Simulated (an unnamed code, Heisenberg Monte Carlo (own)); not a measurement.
**From J_ij to an ordering temperature, by hand: NiS in P6_3/mmc, not its usual structure**

Task: from a short table of exchange couplings for NiS in P6_3/mmc, not its usual structure, derive the molecular field and what follows from it.

Calculated with the unnamed code; PBE with U = 6 eV on Ni d; plane-wave spin-polarised DFT, collinear, PAW, exchange couplings from one run's states; PAW set soft_1.

In doubt: warnings of the run leave room for a lower electronic state (unnamed code), so energies may not be the lowest and differences between runs may mislead.

## Step 1: The starting structure

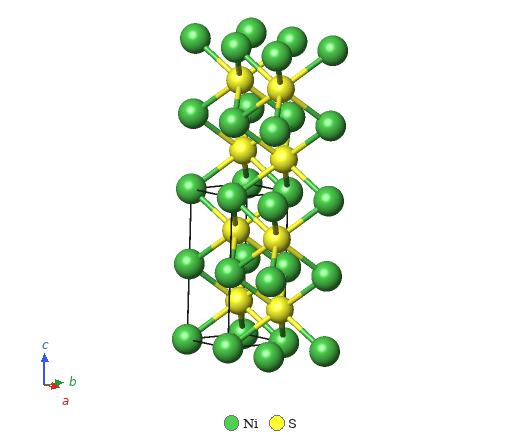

Start, viewed slightly off an axis; nickel green, sulfur yellow. 2×1×2 cells are drawn. Bonds to atoms that aren't drawn are left out. Some periodic images of atoms are drawn too.

As a file:

```cif
data_structure
_symmetry_space_group_name_H-M 'P6_3/mmc'
_symmetry_Int_Tables_number 194
_cell_length_a 3.4300
_cell_length_b 3.4300
_cell_length_c 5.3400
_cell_angle_alpha 90.000
_cell_angle_beta 90.000
_cell_angle_gamma 120.000
_cell_volume 54.41
loop_
_atom_site_label
_atom_site_type_symbol
_atom_site_symmetry_multiplicity
_atom_site_Wyckoff_symbol
_atom_site_fract_x
_atom_site_fract_y
_atom_site_fract_z
_atom_site_occupancy
Ni1 Ni 2 a 0.00000 0.00000 0.00000 1
S1 S 2 c 0.33333 0.66667 0.25000 1
```

## Step 2: The couplings

Input file input.yaml:

```yaml
crystal:
  lattice:
    - [3.43, 0.0, 0.0]
    - [-1.715, 2.970467135, 0.0]
    - [0.0, 0.0, 5.34]
  atoms:
    - { symbol: Ni, position: [0.0, 0.0, 0.0], spin: 1.3 }
    - { symbol: Ni, position: [0.0, 0.0, 0.5], spin: -1.3 }
    - { symbol: S, position: [0.3333333333, 0.6666666667, 0.25] }
    - { symbol: S, position: [0.6666666667, 0.3333333333, 0.75] }
magnetization:
  spin_polarized: true
kpoints:
  mp_grid: { grid: [8, 8, 4] }
  band_path:
    path:
      - [0.0, 0.0, 0.0]
      - [0.5, 0.0, 0.0]
      - [0.3333333333, 0.3333333333, 0.0]
      - [0.0, 0.0, 0.0]
      - [0.0, 0.0, 0.5]
      - [0.5, 0.0, 0.5]
      - [0.3333333333, 0.3333333333, 0.5]
    npoints: 11
hamiltonian:
  xc: pbe
  hubbard:
    sites: [{ species: Ni, l: d, u_eff: 6.0, starting_ns: occupation_matrices }]
    projectors: ortho-atomic
  pseudopotentials: { kind: paw, paw: { folder: soft_1 } }
scf:
  occupations: { method: fermi_dirac, width: 0.05 }
  lower_state_search: "off"
output:
  write_bands: true
  eigenstates:
    nscf_kmesh: { grid: [12, 12, 6] }
    top_band: c48
    exchange_couplings: { magnetic: [{ species: Ni }] }
checkpoint:
  read: ground.run
```

On the command line:

```bash
> dft run input.yaml --threads 4 --pin off --max-ram 8192MiB --backend cpu --events-out ev --progress --plain --runs-dir out
```

Numbers of over 12 decimals in the logs are rounded to 6 here.

The log of the run:

```text
[...]
k-point 1 ↑: bands = [... 20 lower, 10.2457, 11.1870, 12.0933, 12.0933, 14.5079, 14.5079, 17.1127, 18.0589, ... 3 higher]
  k-point 2 ↑: bands = [... 20 lower, 9.9948, 9.9948, 12.4900, 12.4900, 14.4100, 14.4100, 18.0751, 18.2015, ... 3 higher]
  k-point 34 ↓: bands = [... 20 lower, 9.2247, 9.2619, 10.8620, 11.0710, 14.3988, 14.7191, 17.9229, 18.0089, ... 3 higher]
Occupation matrices written to <dir>
[key lines of the parts left out:]
SCF converged after 24 iterations
Magnetization: -0.0000 μB (24.0000 up, 24.0000 down)
Free energy (F): -13480.567987 eV
Fermi energy:    12.963702 eV
```

Run time: 9.6 min. Hardware: 4 threads of Arm Neoverse V1, shared host; peak memory 1.8 GiB; 38 min of CPU time.

This run about the antiferromagnetic state, at constrained moments, gave the couplings below. The convention is E = −Σ J_ij e_i·e_j over ordered pairs of unit vectors, so every pair counts twice and J > 0 favours parallel moments. The Ni atoms that carry the moments see the same couplings, so one of them stands for all; s is +1 for neighbours whose moment is parallel in this state and −1 for opposed ones.

```tsv
distance (Å)	neighbours z	s	J (meV)
2.67	2	-1	-9.84
3.43	6	+1	1.92
4.35	12	-1	-5.46
5.34	2	+1	-0.063
5.94	6	+1	-0.0223
6.35	12	+1	0.372
6.51	12	-1	0.0463
6.86	6	+1	-0.294
7.36	12	-1	-0.0625
7.99	6	+1	0.28
7.99	6	+1	-1.42
8.01	2	-1	-0.224
8.69	12	+1	0.261
```

Shells beyond 8.69 Å are left out: from this cut on the running sum stays, over the next shells, within 2.5 % of the sum out to 10.5 Å, so closeness to the program's value is partly built in; the exercise shows the formula.

## Step 3: The molecular field

Replace the neighbours of one spin by their thermal mean, ⟨e_j⟩ = s_j m ẑ. Since each pair enters the energy twice, the spin feels E = −h e_z with h = 2 J₀ m and J₀ = Σ z s J. A classical unit vector in this field has m = L(h/k_BT), and the Langevin function starts as L(x) ≈ x/3. A solution with m ≠ 0 first appears where 2 J₀/(3 k_BT) = 1.

| distance (Å) | z × s × J | term (meV) | running J₀ (meV) | 2 J₀/3k_B (K) |
| --- | --- | --- | --- | --- |
| 2.67 | 2 × (-1) × (-9.84) | 19.7 | 19.7 | 152 |
| 3.43 | 6 × (+1) × (1.92) | 11.5 | 31.2 | 241 |
| 4.35 | 12 × (-1) × (-5.46) | 65.5 | 96.7 | 748 |
| 5.34 | 2 × (+1) × (-0.063) | -0.126 | 96.6 | 747 |
| 5.94 | 6 × (+1) × (-0.0223) | -0.134 | 96.5 | 746 |
| 6.35 | 12 × (+1) × (0.372) | 4.46 | 101 | 781 |
| 6.51 | 12 × (-1) × (0.0463) | -0.556 | 100 | 777 |
| 6.86 | 6 × (+1) × (-0.294) | -1.76 | 98.6 | 763 |
| 7.36 | 12 × (-1) × (-0.0625) | 0.75 | 99.4 | 769 |
| 7.99 | 6 × (+1) × (0.28) | 1.68 | 101 | 782 |
| 7.99 | 6 × (+1) × (-1.42) | -8.52 | 92.5 | 716 |
| 8.01 | 2 × (-1) × (-0.224) | 0.448 | 93.0 | 719 |
| 8.69 | 12 × (+1) × (0.261) | 3.13 | 96.1 | 743 |

With k_B = 0.08617 meV/K: T = 2 × 96.09 / (3 × 0.08617) = 743 K. The program, summing all shells, gives 748 K.

## Step 4: Energies of other orders

The energy of a collinear order is −Σ z s J a spin, with the signs s of that order. Summed by program over every pair out to 10.5 Å, against the free energies of self-consistent runs at a smearing of 0.05 eV (meV a magnetic atom, above «antiferro +−»; q in fractions of the reciprocal vectors of the smallest cell):

| typed order | from the couplings | self-consistent | largest moment (μB) |
| --- | --- | --- | --- |
| antiferro q=(0,0,1/2) +−+− | 87.6 | 106 | 1.39 |
| antiferro q=(0,1/2,0) +−−+ | 98.9 | 125 | 1.41 |
| antiferro q=(0,1/2,0) +−+− | 97.0 | 126 | 1.36 |
| ferro ++ | 173 | 289 | 1.45 |

## Step 5: Outcome

```yaml
j0_from_the_table: 96.1 meV
mean_field_temperature_by_hand: 743 K
mean_field_temperature_of_the_program: 748 K
```

**Reading.** The table gives J₀ = 96.1 meV and a mean-field temperature of 743 K, 0.58 % from the program's value. Summed by distance, the neighbours at 4.35 Å support the order most, with 65.5 meV. The negative terms, 5 of 13, work against the order and lower J₀ by 11.1 meV together. The couplings miss the energies of the other orders by up to 40 %; leaving out the last 1 Å of pairs moves the sums by up to 0.361 meV. Fluctuations lower the estimate: 606 K by Tyablikov, 583 K by Monte Carlo (own code), smoothed heat-capacity peak and 645 K by its susceptibility peak, against 748 K in mean field.

**Limits.** This exercise is set only for crystals whose listed pairs give the program's mean-field value within 4 %, so that agreement is no test of the method. Temperatures are for classical spins of fixed length. The cell is a database entry; whether it is the phase that this substance takes at low temperature was not checked, so the results belong to this structure alone. The program's own search for lower states was off in the run that this rests on.

[Logs and program files are shortened in this print: banners, set-up blocks, solver, clock and traceback lines can be left out without a mark of their own.]

[Logs are printed without paths, hosts, clocks, repeated set-up lines and the standing remarks that a program may print on its own settings, such as how far it seeks lower states.]

[Hosts, paths, dates, database ids (printed as entryN), source tags and the programs' standing remarks are cut or masked in the printed files.]

[Where a cell is said to come from a database of computed structures, the database is the Materials Project.]
